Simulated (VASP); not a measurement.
# The band structure of Hf₂SnC, by element

Hf₂SnC, hexagonal, space group P6₃/mmc (No. 194), a = 3.327 Å and c = 14.416 Å. Calculated in VASP with the PBEsol functional (10 × 10 × 2 k-points). The size of the dots shows how much of each state lies on each element, as shares of the weight projected on atoms.

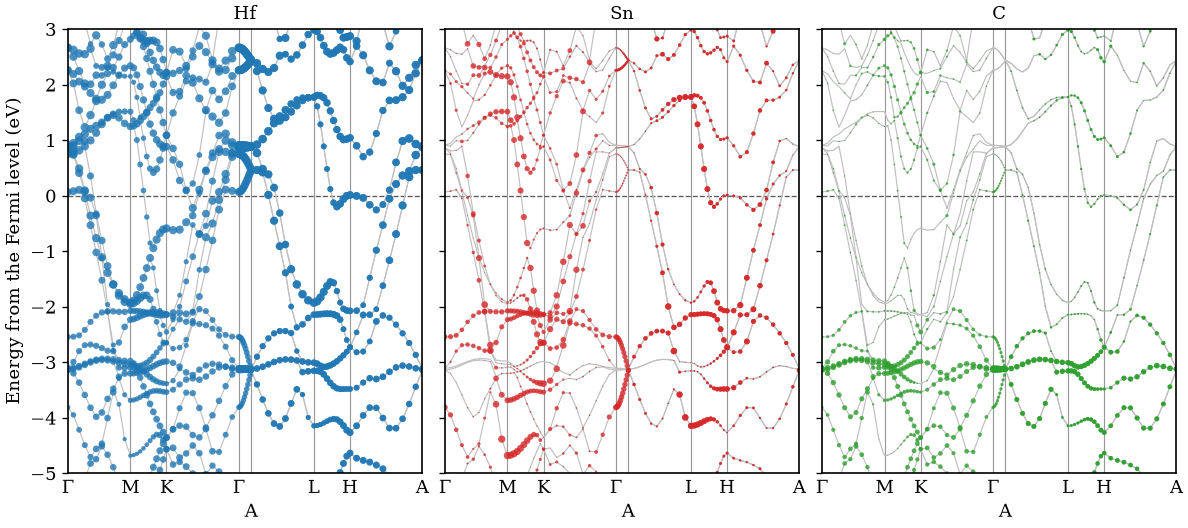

Within 0.3 eV of the Fermi level the states on these lines have 80 % of their weight on Hf, 15 % on Sn and 5 % on C. No spin–orbit coupling is included, which for Hf and Sn changes the bands noticeably. The run says nothing on whether this crystal structure is the stable one.

Cost of the run (VASP, SCF and bands, PBEsol, Hf2SnC, 8 atoms, k-mesh 10×10×2, cutoff 520 eV): 2.2 min of wall time on 8 MPI ranks of Intel Xeon 6975P-C (Granite Rapids), shared host.
